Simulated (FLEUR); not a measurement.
# How the functional moves the magnetism of MnS (Rambergite), part 3 of 4

How far do the magnetic results of MnS (Rambergite) hang on the functional?

FLEUR MaX-R8.1; several functionals, all with U = 4 eV on Mn d; all-electron FLAPW, Dirac cores, scalar-relativistic bands.

So far, largest spin moment in the muffin-tin sphere (μB): step 2 (rung 1 (LDA (VWN)), start ferro ++, LDA LAPW, FLEUR) 4.70; step 5 (PBE LAPW, antiferromagnetic, start moments [4.5, -4.5, 0.0 …) 4.66; step 6 (PBEsol LAPW) 4.72; step 7 (PBEsol LAPW, antiferromagnetic, start moments [4.5, -4.5, 0.0 …) 4.65; step 8 (revPBE LAPW) 4.74.

The database entry behind the starting cell differs from later determinations by our own check (about 0.3 % short against later determinations), so it need not match the best structure at ambient conditions.

### Step 9. Set 4 (revPBE), start antiferro +-

Level of this step: revPBE with U = 4 eV on Mn d; all-electron FLAPW, Dirac cores, scalar-relativistic bands (FLEUR).

File inp.xml:

```
<?xml version="1.0" encoding="UTF-8" standalone="no"?>
<fleurInput fleurInputVersion="0.39">
   <comment>
      MnS
   </comment>
   <calculationSetup>
      <cutoffs Kmax="4.29" Gmax="12.9" GmaxXC="12.9" numbands="0"/>
      <scfLoop itmax="130" minDistance="0.0001" maxIterBroyd="15" imix="Anderson" alpha="0.05" precondParam="0.0" spinf="2.0" sdNocoIR="T"/>
      <coreElectrons ctail="T" frcor="F" kcrel="0" coretail_lmax="0"/>
      <xcFunctional name="rpbe" relativisticCorrections="F"/>
      <magnetism jspins="2"/>
      <soc l_soc="F" theta="0.0" phi="0.0" spav="F"/>
      <expertModes spex="0" secvar="F"/>
      <geometryOptimization l_f="F" forcealpha="1.0" forcemix="BFGS" epsdisp="0.00001" epsforce="0.00001"/>
      <ldaU l_linMix="F" mixParam="0.05" spinf="1.0"/>
   </calculationSetup>
   <cell>
      <bzIntegration valenceElectrons="42.0" mode="hist" fermiSmearingEnergy="0.00293995">
         <kPointListSelection listName="default-1"/>
         <xi:include xmlns:xi="http://www.w3.org/2001/XInclude" href="kpts.xml"> </xi:include>
      </bzIntegration>
      <xi:include xmlns:xi="http://www.w3.org/2001/XInclude" href="sym.xml"> </xi:include>
      <bulkLattice scale="1.0">
         <bravaisMatrix>
            <row-1>    7.5135510713529081     0.0000000000188973     0.0000000000000000</row-1>
            <row-2>   -3.7567755356859025     6.5069261004216132     0.0000000000000000</row-2>
            <row-3>    0.0000000000000000     0.0000000000000000    12.1547184334272007</row-3>
         </bravaisMatrix>
      </bulkLattice>
   </cell>
   <atomSpecies>
      <species name="Manganese 4.500" element="Mn" atomicNumber="25">
         <mtSphere radius="2.69" gridPoints="889" logIncrement="0.014"/>
         <atomicCutoffs lmax="12" lnonsphr="8"/>
         <electronConfig flipSpins="F">
            <coreConfig>(1s1/2) (2s1/2) (2p1/2) (2p3/2)</coreConfig>
            <valenceConfig>(3s1/2) (3p1/2) (3p3/2) (4s1/2) (3d3/2) (3d5/2)</valenceConfig>
            <stateOccupation state="(3d3/2)" spinUp="1.75" spinDown="0.25"/>
            <stateOccupation state="(3d5/2)" spinUp="3.0" spinDown="0.0"/>
         </electronConfig>
         <energyParameters s="4" p="4" d="3" f="4"/>
         <ldaU l="2" U="4.0" J="0.0" l_amf="F"/>
         <lo type="SCLO" l="0" n="3" eDeriv="0"/>
         <lo type="SCLO" l="1" n="3" eDeriv="0"/>
      </species>
      <species name="Manganese -4.500" element="Mn" atomicNumber="25">
         <mtSphere radius="2.69" gridPoints="889" logIncrement="0.014"/>
         <atomicCutoffs lmax="12" lnonsphr="8"/>
         <electronConfig flipSpins="F">
            <coreConfig>(1s1/2) (2s1/2) (2p1/2) (2p3/2)</coreConfig>
            <valenceConfig>(3s1/2) (3p1/2) (3p3/2) (4s1/2) (3d3/2) (3d5/2)</valenceConfig>
            <stateOccupation state="(3d3/2)" spinUp="0.25" spinDown="1.75"/>
            <stateOccupation state="(3d5/2)" spinUp="0.0" spinDown="3.0"/>
         </electronConfig>
         <energyParameters s="4" p="4" d="3" f="4"/>
         <ldaU l="2" U="4.0" J="0.0" l_amf="F"/>
         <lo type="SCLO" l="0" n="3" eDeriv="0"/>
         <lo type="SCLO" l="1" n="3" eDeriv="0"/>
      </species>
      <species name="Sulfur (S)" element="S" atomicNumber="16">
         <mtSphere radius="1.75" gridPoints="579" logIncrement="0.02"/>
         <atomicCutoffs lmax="12" lnonsphr="8"/>
         <electronConfig flipSpins="F">
            <coreConfig>(1s1/2) (2s1/2) (2p1/2) (2p3/2)</coreConfig>
            <valenceConfig>(3s1/2) (3p1/2) (3p3/2)</valenceConfig>
            <stateOccupation state="(3p1/2)" spinUp="0.666667" spinDown="0.666667"/>
            <stateOccupation state="(3p3/2)" spinUp="1.333333" spinDown="1.333333"/>
         </electronConfig>
         <energyParameters s="3" p="3" d="3" f="4"/>
      </species>
   </atomSpecies>
   <atomGroups>
      <atomGroup species="Manganese 4.500">
         <relPos label="                   1">1.000/3.000 -1.000/3.000 .0000000000</relPos>
         <force calculate="T" relaxXYZ="TTT"/>
      </atomGroup>
      <atomGroup species="Manganese -4.500">
         <relPos label="                   2">-1.000/3.000 1.000/3.000 1.000/2.000</relPos>
         <force calculate="T" relaxXYZ="TTT"/>
      </atomGroup>
      <atomGroup species="Sulfur (S)">
         <relPos label="                   3">1.000/3.000 -1.000/3.000 .3850000000</relPos>
         <force calculate="T" relaxXYZ="TTT"/>
      </atomGroup>
      <atomGroup species="Sulfur (S)">
         <relPos label="                   4">-1.000/3.000 1.000/3.000 -.1150000000</relPos>
         <force calculate="T" relaxXYZ="TTT"/>
      </atomGroup>
   </atomGroups>
   <output dos="F" band="F" slice="F">
      <bandDOS minEnergy="-.5*Htr" maxEnergy="0.5*Htr" sigma="0.015" storeEVData="T"/>
      <plotting iplot="0" polar="F">
         <plot TwoD="T" vec1="  1.0  0.0  0.0" vec2="  0.0  1.0  0.0" vec3="  0.0  0.0  1.0" zero="  0.0  0.0  0.0" file="plot"/>
      </plotting>
      <moessbauerParams electricFieldGradient="F" isomerShift="F" coreHyperfine="F" valenceHyperfine="F"/>
   </output>
</fleurInput>
```

File crystal.txt:

```
MnS
&input film=F cartesian=F /
3.97599999997  0.00000000001  0.00000000000
-1.98799999999  3.44331700542  0.00000000000
0.00000000000  0.00000000000  6.43200000000
1.8897261246
1.0 1.0 1.0

4
25 0.33333333333  0.66666666667  0.00000000000 : 4.500
25 0.66666666667  0.33333333333  0.50000000000 : -4.500
16 0.33333333333  0.66666666667  0.38500000000
16 0.66666666667  0.33333333333  0.88500000000

&kpt div1=6 div2=6 div3=6 gamma=T /
```

Started as:

```bash
OMP_NUM_THREADS=1 inpgen -f crystal.txt > inpgen.log  # inp.xml is then edited as shown
OMP_NUM_THREADS=1 mpirun -n 2 fleur_MPI > fleur.log
```

The log of the run:

```text
[banner, memory and clock lines left out]
Welcome to FLEUR        (www.flapw.de)
      MaX-Release 8.1          (www.max-centre.eu)

 ========== k-point set info ==========
 Selected k-point list: default-1
 k-point list type: mesh
 6 x 6 x 6
 Number of k points: 34

 [... set-up left out ...]
 no density matrix found ... skipping LDA+U
 Reset of history
 Iteration:     1   Distance:       8.94619371 me/bohr^3
 Iteration:     2   Distance:       8.61346883 me/bohr^3
 Iteration:     3   Distance:       7.93490182 me/bohr^3
 Iteration:     4   Distance:       4.11354858 me/bohr^3
[...]
[... left out ...]
            <freeEnergy value="-3116.1548238857"/>
            <extrapolationTo0K value="-3116.1548238857"/>
         </totalEnergy>
         [... left out ...]
         <ldaUDensityMatrixConvergence>
            <distance spin="1" distance="0.000001"/>
            <distance spin="2" distance="0.000002"/>
         </ldaUDensityMatrixConvergence>
         <densityConvergence units="me/bohr^3">
            <chargeDensity spin="1" distance="0.0000497258"/>
            <chargeDensity spin="2" distance="0.0000556413"/>
            <overallChargeDensity distance="0.0000663294"/>
            <spinDensity distance="0.0000820831"/>
         </densityConvergence>
      </iteration>
```

Elapsed: 6.6 min, on 2 MPI ranks of Arm Neoverse V2, shared host; peak memory 0.34 GiB; 13 min of CPU time.

Numbers from this step:

```yaml
free_energy: -84794.8925 eV
program_s_band_gap_on_this_mesh_in_a_metal_only_a_level_spacing: 2.467 eV
magnetization: 0 μB
final_state: antiferromagnetic
largest_moment: 4.670 μB
```

This start lies -49.2 meV a seeded atom from the first, a change of +0.3 meV since set 3; its largest moment is 4.67 μB.

### Step 10. Set 5 (Wu-Cohen GGA), start ferro ++

Changes to inp.xml since step 9:

```diff
@@ -9,3 +9,3 @@
       <coreElectrons ctail="T" frcor="F" kcrel="0" coretail_lmax="0"/>
-      <xcFunctional name="rpbe" relativisticCorrections="F"/>
+      <xcFunctional name="wc" relativisticCorrections="F"/>
       <magnetism jspins="2"/>
@@ -45,16 +45,2 @@
       </species>
-      <species name="Manganese -4.500" element="Mn" atomicNumber="25">
-         <mtSphere radius="2.69" gridPoints="889" logIncrement="0.014"/>
-         <atomicCutoffs lmax="12" lnonsphr="8"/>
-         <electronConfig flipSpins="F">
-            <coreConfig>(1s1/2) (2s1/2) (2p1/2) (2p3/2)</coreConfig>
-            <valenceConfig>(3s1/2) (3p1/2) (3p3/2) (4s1/2) (3d3/2) (3d5/2)</valenceConfig>
-            <stateOccupation state="(3d3/2)" spinUp="0.25" spinDown="1.75"/>
-            <stateOccupation state="(3d5/2)" spinUp="0.0" spinDown="3.0"/>
-         </electronConfig>
-         <energyParameters s="4" p="4" d="3" f="4"/>
-         <ldaU l="2" U="4.0" J="0.0" l_amf="F"/>
-         <lo type="SCLO" l="0" n="3" eDeriv="0"/>
-         <lo type="SCLO" l="1" n="3" eDeriv="0"/>
-      </species>
       <species name="Sulfur (S)" element="S" atomicNumber="16">
@@ -74,5 +60,2 @@
          <relPos label="                   1">1.000/3.000 -1.000/3.000 .0000000000</relPos>
-         <force calculate="T" relaxXYZ="TTT"/>
-      </atomGroup>
-      <atomGroup species="Manganese -4.500">
          <relPos label="                   2">-1.000/3.000 1.000/3.000 1.000/2.000</relPos>
@@ -82,5 +65,2 @@
          <relPos label="                   3">1.000/3.000 -1.000/3.000 .3850000000</relPos>
-         <force calculate="T" relaxXYZ="TTT"/>
-      </atomGroup>
-      <atomGroup species="Sulfur (S)">
          <relPos label="                   4">-1.000/3.000 1.000/3.000 -.1150000000</relPos>
```

Changes to crystal.txt since step 9:

```diff
@@ -10,3 +10,3 @@
 25 0.33333333333  0.66666666667  0.00000000000 : 4.500
-25 0.66666666667  0.33333333333  0.50000000000 : -4.500
+25 0.66666666667  0.33333333333  0.50000000000 : 4.500
 16 0.33333333333  0.66666666667  0.38500000000
```

The log of the run:

```text
[banner, memory and clock lines left out]
Welcome to FLEUR        (www.flapw.de)
      MaX-Release 8.1          (www.max-centre.eu)

 ========== k-point set info ==========
 Selected k-point list: default-1
 k-point list type: mesh
 6 x 6 x 6
 Number of k points: 28

 [... set-up left out ...]
 no density matrix found ... skipping LDA+U
 Reset of history
 Iteration:     1   Distance:       8.59933902 me/bohr^3
 Iteration:     2   Distance:       8.24943202 me/bohr^3
 Iteration:     3   Distance:       7.60439182 me/bohr^3
 Iteration:     4   Distance:       3.95537748 me/bohr^3
[...]
[... left out ...]
            <freeEnergy value="-3114.4272552074"/>
            <extrapolationTo0K value="-3114.4272552074"/>
         </totalEnergy>
         [... left out ...]
         <ldaUDensityMatrixConvergence>
            <distance spin="1" distance="0.000007"/>
            <distance spin="2" distance="0.000005"/>
         </ldaUDensityMatrixConvergence>
         <densityConvergence units="me/bohr^3">
            <chargeDensity spin="1" distance="0.0003170602"/>
            <chargeDensity spin="2" distance="0.0001935267"/>
            <overallChargeDensity distance="0.0004018152"/>
            <spinDensity distance="0.0003383845"/>
         </densityConvergence>
      </iteration>
```

Elapsed: 4.3 min, on 2 MPI ranks; peak memory 0.25 GiB.

The run was cut off at its time limit.

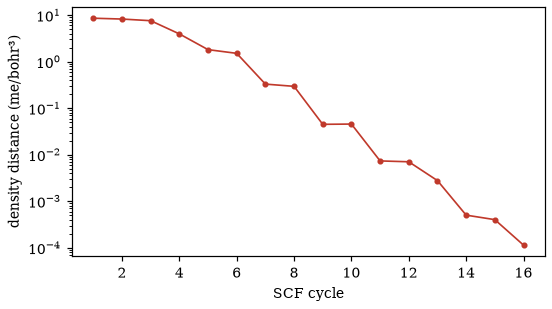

Distance of input and output densities by cycle.

After 16 cycles the density distance stands at 1.1e-4 me/bohr³, still falling.

### Step 11. Set 5 (Wu-Cohen GGA), start antiferro +-

Changes to inp.xml since step 10:

```diff
@@ -45,2 +45,16 @@
       </species>
+      <species name="Manganese -4.500" element="Mn" atomicNumber="25">
+         <mtSphere radius="2.69" gridPoints="889" logIncrement="0.014"/>
+         <atomicCutoffs lmax="12" lnonsphr="8"/>
+         <electronConfig flipSpins="F">
+            <coreConfig>(1s1/2) (2s1/2) (2p1/2) (2p3/2)</coreConfig>
+            <valenceConfig>(3s1/2) (3p1/2) (3p3/2) (4s1/2) (3d3/2) (3d5/2)</valenceConfig>
+            <stateOccupation state="(3d3/2)" spinUp="0.25" spinDown="1.75"/>
+            <stateOccupation state="(3d5/2)" spinUp="0.0" spinDown="3.0"/>
+         </electronConfig>
+         <energyParameters s="4" p="4" d="3" f="4"/>
+         <ldaU l="2" U="4.0" J="0.0" l_amf="F"/>
+         <lo type="SCLO" l="0" n="3" eDeriv="0"/>
+         <lo type="SCLO" l="1" n="3" eDeriv="0"/>
+      </species>
       <species name="Sulfur (S)" element="S" atomicNumber="16">
@@ -60,2 +74,5 @@
          <relPos label="                   1">1.000/3.000 -1.000/3.000 .0000000000</relPos>
+         <force calculate="T" relaxXYZ="TTT"/>
+      </atomGroup>
+      <atomGroup species="Manganese -4.500">
          <relPos label="                   2">-1.000/3.000 1.000/3.000 1.000/2.000</relPos>
@@ -65,2 +82,5 @@
          <relPos label="                   3">1.000/3.000 -1.000/3.000 .3850000000</relPos>
+         <force calculate="T" relaxXYZ="TTT"/>
+      </atomGroup>
+      <atomGroup species="Sulfur (S)">
          <relPos label="                   4">-1.000/3.000 1.000/3.000 -.1150000000</relPos>
```

Changes to crystal.txt since step 10:

```diff
@@ -10,3 +10,3 @@
 25 0.33333333333  0.66666666667  0.00000000000 : 4.500
-25 0.66666666667  0.33333333333  0.50000000000 : 4.500
+25 0.66666666667  0.33333333333  0.50000000000 : -4.500
 16 0.33333333333  0.66666666667  0.38500000000
```

The log of the run:

```text
[banner, memory and clock lines left out]
Welcome to FLEUR        (www.flapw.de)
      MaX-Release 8.1          (www.max-centre.eu)

 ========== k-point set info ==========
 Selected k-point list: default-1
 k-point list type: mesh
 6 x 6 x 6
 Number of k points: 34

 [... set-up left out ...]
 no density matrix found ... skipping LDA+U
 Reset of history
 Iteration:     1   Distance:       8.50797512 me/bohr^3
 Iteration:     2   Distance:       8.23833606 me/bohr^3
 Iteration:     3   Distance:       7.59629560 me/bohr^3
 Iteration:     4   Distance:       4.03264359 me/bohr^3
[...]
[... left out ...]
            <freeEnergy value="-3114.4308990551"/>
            <extrapolationTo0K value="-3114.4308990551"/>
         </totalEnergy>
         [... left out ...]
         <ldaUDensityMatrixConvergence>
            <distance spin="1" distance="0.000007"/>
            <distance spin="2" distance="0.000007"/>
         </ldaUDensityMatrixConvergence>
         <densityConvergence units="me/bohr^3">
            <chargeDensity spin="1" distance="0.0001710885"/>
            <chargeDensity spin="2" distance="0.0001881508"/>
            <overallChargeDensity distance="0.0002556522"/>
            <spinDensity distance="0.0002529543"/>
         </densityConvergence>
      </iteration>
```

It took 5.8 min on 2 MPI ranks; peak memory 0.34 GiB.

The run was cut off at its time limit.

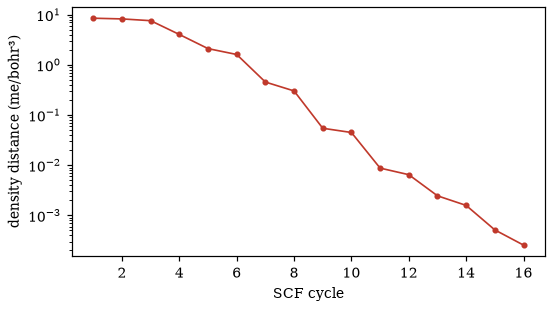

Distance of input and output densities by cycle.

After 16 cycles the density distance stands at 2.6e-4 me/bohr³, still falling.

### Step 12. Set 6 (PW91), start ferro ++

Changes to inp.xml since step 11:

```diff
@@ -9,3 +9,3 @@
       <coreElectrons ctail="T" frcor="F" kcrel="0" coretail_lmax="0"/>
-      <xcFunctional name="wc" relativisticCorrections="F"/>
+      <xcFunctional name="pw91" relativisticCorrections="F"/>
       <magnetism jspins="2"/>
@@ -45,16 +45,2 @@
       </species>
-      <species name="Manganese -4.500" element="Mn" atomicNumber="25">
-         <mtSphere radius="2.69" gridPoints="889" logIncrement="0.014"/>
-         <atomicCutoffs lmax="12" lnonsphr="8"/>
-         <electronConfig flipSpins="F">
-            <coreConfig>(1s1/2) (2s1/2) (2p1/2) (2p3/2)</coreConfig>
-            <valenceConfig>(3s1/2) (3p1/2) (3p3/2) (4s1/2) (3d3/2) (3d5/2)</valenceConfig>
-            <stateOccupation state="(3d3/2)" spinUp="0.25" spinDown="1.75"/>
-            <stateOccupation state="(3d5/2)" spinUp="0.0" spinDown="3.0"/>
-         </electronConfig>
-         <energyParameters s="4" p="4" d="3" f="4"/>
-         <ldaU l="2" U="4.0" J="0.0" l_amf="F"/>
-         <lo type="SCLO" l="0" n="3" eDeriv="0"/>
-         <lo type="SCLO" l="1" n="3" eDeriv="0"/>
-      </species>
       <species name="Sulfur (S)" element="S" atomicNumber="16">
@@ -74,5 +60,2 @@
          <relPos label="                   1">1.000/3.000 -1.000/3.000 .0000000000</relPos>
-         <force calculate="T" relaxXYZ="TTT"/>
-      </atomGroup>
-      <atomGroup species="Manganese -4.500">
          <relPos label="                   2">-1.000/3.000 1.000/3.000 1.000/2.000</relPos>
@@ -82,5 +65,2 @@
          <relPos label="                   3">1.000/3.000 -1.000/3.000 .3850000000</relPos>
-         <force calculate="T" relaxXYZ="TTT"/>
-      </atomGroup>
-      <atomGroup species="Sulfur (S)">
          <relPos label="                   4">-1.000/3.000 1.000/3.000 -.1150000000</relPos>
```

Changes to crystal.txt since step 11:

```diff
@@ -10,3 +10,3 @@
 25 0.33333333333  0.66666666667  0.00000000000 : 4.500
-25 0.66666666667  0.33333333333  0.50000000000 : -4.500
+25 0.66666666667  0.33333333333  0.50000000000 : 4.500
 16 0.33333333333  0.66666666667  0.38500000000
```

The log of the run:

```text
[banner, memory and clock lines left out]
Welcome to FLEUR        (www.flapw.de)
      MaX-Release 8.1          (www.max-centre.eu)

 ========== k-point set info ==========
 Selected k-point list: default-1
 k-point list type: mesh
 6 x 6 x 6
 Number of k points: 28

 [... set-up left out ...]
 no density matrix found ... skipping LDA+U
 Reset of history
 Iteration:     1   Distance:       8.96554943 me/bohr^3
 Iteration:     2   Distance:       8.47211803 me/bohr^3
 Iteration:     3   Distance:       7.79353489 me/bohr^3
 Iteration:     4   Distance:       4.04114243 me/bohr^3
[...]
[... left out ...]
            <freeEnergy value="-3116.6725771440"/>
            <extrapolationTo0K value="-3116.6725771440"/>
         </totalEnergy>
         [... left out ...]
         <ldaUDensityMatrixConvergence>
            <distance spin="1" distance="0.045379"/>
            <distance spin="2" distance="0.024004"/>
         </ldaUDensityMatrixConvergence>
         <densityConvergence units="me/bohr^3">
            <chargeDensity spin="1" distance="2.9821784449"/>
            <chargeDensity spin="2" distance="2.3830349720"/>
            <overallChargeDensity distance="4.0411424283"/>
            <spinDensity distance="3.5796167092"/>
         </densityConvergence>
      </iteration>
```

Run time: 96 s. Hardware: 2 MPI ranks; peak memory 0.22 GiB.

The run was cut off at its time limit.

[end of part 3 of 4]

[Logs and program files are shortened in this print: banners, set-up blocks, solver, clock and traceback lines can be left out without a mark of their own.]

[Logs are printed without paths, hosts, clocks, repeated set-up lines and the standing remarks that a program may print on its own settings, such as how far it seeks lower states.]

[Hosts, paths, dates, database ids (printed as entryN), source tags and the programs' standing remarks are cut or masked in the printed files.]

[Where a cell is said to come from a database of computed structures, the database is the Materials Project.]
